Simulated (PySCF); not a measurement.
# U-revPBE/aug-cc-pVTZ run of OH (SMILES [OH])

What is the vertical electron affinity of OH at U-revPBE/aug-cc-pVTZ? Input form: a Python script.

The results are computed with PySCF 2.14.0.

2 further runs of the same task are left out: 2 set aside as unsound or not needed. Runs told in other sessions of the task aren't counted.

**What is known from experiment.**

The best established values for the free radical concern the A ²Σ⁺–X ²Π transition. Comb-referenced laser-induced fluorescence on a cold molecular beam puts the v = 0 origin of A at 971954529.2 MHz for ¹⁶OH and at 973940524.8 MHz for ¹⁶OD, the latter with errors of 0.021 and 0.062 MHz [1]. These are origins of an effective Hamiltonian written in N². The stretch is softer in A than in X, so zero-point energy lowers the origin by roughly 280 cm⁻¹ in OH and 200 cm⁻¹ in OD relative to the difference between the potential minima.

For OD, a fit to earlier term values gives 32528.873 cm⁻¹, counted from the lowest X level [2]. This is about 42 cm⁻¹ above the beam value because the zero of energy differs.

The rotational constants of A (v = 0) are 508601.5809 ± 0.0053 MHz for OH and 271124.841 ± 0.013 MHz for OD [1]. For X (v = 0), a global fit from earlier work gives 555661.4693 and 296158.6891 MHz [1], while another set based on earlier data has 18.5504 and 9.8831 cm⁻¹ [2]. The two OH values differ by about 0.016 cm⁻¹, probably through the form of the Hamiltonian. The spin-orbit constant of X in OH, also from earlier data, is −139.0746 cm⁻¹ [2].

Hyperfine constants of A (v = 0) come from fits that join the beam lines to earlier splittings. For the proton, b_F is 772.077 ± 0.026 MHz and c is 161.732 ± 0.068 MHz; for the deuteron they are 118.468 ± 0.020 and 24.863 ± 0.056 MHz, with eQq₀ = 0.277 ± 0.026 MHz [1]. The ratios of H to D, near 6.5, are those expected from the nuclear moments.

The D ²Σ⁻ state was measured by vacuum-ultraviolet Fourier-transform absorption in discharges through water vapour and helium. Counted from the lowest X level, its v = 0 and v = 1 origins are 81798.3457 ± 0.0084 and 84361.745 ± 0.033 cm⁻¹ in OH, and 81904.8700 ± 0.0092 and 83813.5024 ± 0.0059 cm⁻¹ in OD [2]. The vibrational intervals are thus 2563.40 and 1908.63 cm⁻¹. In OD, B is 8.22893 ± 0.00045 cm⁻¹ for v = 0 and 8.0568 ± 0.0059 cm⁻¹ for v = 1 [2].

Matrix values are less direct. The OH stretch lies at 3548.5 cm⁻¹ in irradiated, carbon-doped solid argon at 10 K [4]. A harmonic frequency for the free radical should be roughly 190 cm⁻¹ higher, mostly through anharmonicity, with some 20 cm⁻¹ due to the matrix. In solid neon at 7 K, OH from photolysed trace water shows sharp lines at 308 and 283 nm [3], which match the 0–0 and 1–0 bands of A–X.

The most doubtful value for structural comparison is B = 15.201 ± 0.014 cm⁻¹ for D (v = 0) in OH, a locally perturbed level fitted with higher-order terms [2]. It is about two per cent below what mass scaling from OD gives.

Sources

[1] "Precision spectra of $A\, ^2\Sigma^+,v'=0 \leftarrow X\, ^2\Pi_{3/2},v''=0,J''=3/2$ transitions in $^{16}$OH and $^{16}$OD" (2018, arXiv:1805.10194)
[2] "High-resolution one-photon absorption spectroscopy of the $D\,{}^2\Sigma^- \leftarrow X\,{}^2\Pi$ system of radical OH and OD" (2017, arXiv:1709.02509)
[3] "Can neutral and ionized PAHs be carriers of the UV extinction bump and the diffuse interstellar bands?" (2011, arXiv:1108.2972)
[4] "Laboratory experiments on the low temperature formation of carbonaceous grains in the ISM" (2017, arXiv:1710.08445)

This is context; the session makes no direct comparison.

## Step 1: The structure to begin with

OH: 2 atoms, total charge 0, spin state doublet. As SMILES, `[OH]`. The shape is that of a GFN2-xTB optimisation.

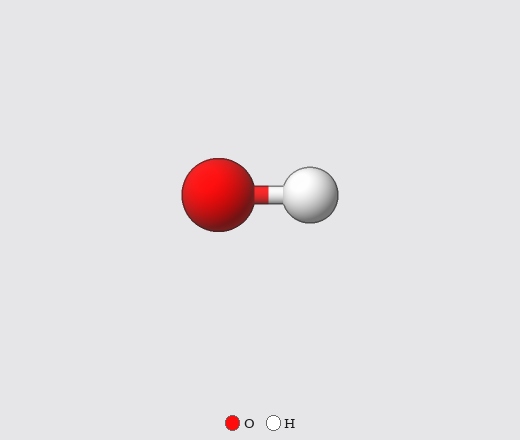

The structure, seen from a chosen angle (oxygen red, hydrogen white).

## Step 2: A single-point energy at U-revPBE/aug-cc-pVTZ

File input.py:

```python
# [OH]
from pyscf import gto, dft

mol = gto.M(
    atom=[
    ('O', (0.411770, -0.131830, 0.212430)),
    ('H', (-0.411770, 0.131830, -0.212430)),
],
    charge=0,
    basis='aug-cc-pvtz',
    verbose=3,
    spin=1,
    max_memory=1860,
)

mf = dft.UKS(mol)
mf.xc = 'revpbe'
mf.grids.level = 5
mf.conv_tol = 1e-10
mf.kernel()
if not mf.converged:
    mf = mf.newton().run(mf.mo_coeff, mf.mo_occ)

e_final = mf.e_tot
print(f'total energy: {e_final:.8f} hartree')
```

The run is started by

```bash
$ OMP_NUM_THREADS=1 python input.py
```

The program printed:

```text
converged SCF energy = -75.7432270301208  <S^2> = 0.75248317  2S+1 = 2.0024816
total energy: -75.74322703 hartree
```

Wall time 5.4 s (1 thread of Arm Neoverse V1, shared host); peak memory 0.32 GiB.

## Step 3: The singlet anion

File calc.py:

```python
from pyscf import gto, dft

molecule = gto.M(
    atom='O 0.411770 -0.131830 0.212430; H -0.411770 0.131830 -0.212430',
    charge=-1,
    max_memory=1860,
    verbose=3,
    basis='aug-cc-pvtz',
)

mf = dft.RKS(molecule, xc='revpbe')
mf.grids.level = 5
mf.conv_tol = 1e-10
mf.kernel()
if not mf.converged:
    mf = mf.newton().run(mf.mo_coeff, mf.mo_occ)

e_final = mf.e_tot
print('Final energy', e_final)
```

The run is started by

```bash
$ OMP_NUM_THREADS=1 python calc.py
```

The program printed:

```text
converged SCF energy = -75.8113255189185
Final energy -75.81132551891851
```

It took 3.3 s on 1 thread of Arm Neoverse V1, shared host; peak memory 0.31 GiB.

## Step 4: Outcome

Level: U-revPBE/aug-cc-pVTZ.

| quantity | value |
| --- | --- |
| doublet OH: total energy | -75.74323 Eh |
| doublet OH: dipole moment | 1.58 D |
| doublet OH: HOMO energy (highest over α and β) | -7.34 eV |
| doublet OH: LUMO energy (lowest over α and β) | -6.28 eV |
| doublet OH: ⟨S²⟩ | 0.752 |
| singlet anion: total energy | -75.81133 Eh |
| singlet anion: HOMO energy | 2.28 eV |
| singlet anion: LUMO energy | 3.64 eV |
| singlet anion: HOMO–LUMO gap (to an unbound level, set by the basis) | 1.36 eV |
| vertical electron affinity (to the singlet anion) | 1.853 eV |

What this shows: At fixed nuclei the extra electron is bound by 1.85 eV (179 kJ/mol). The HOMO (singlet anion) lies at positive energy, 2.28 eV, from the functional's self-interaction, a short basis or an electron that isn't bound; only total energies against the neutral tell.
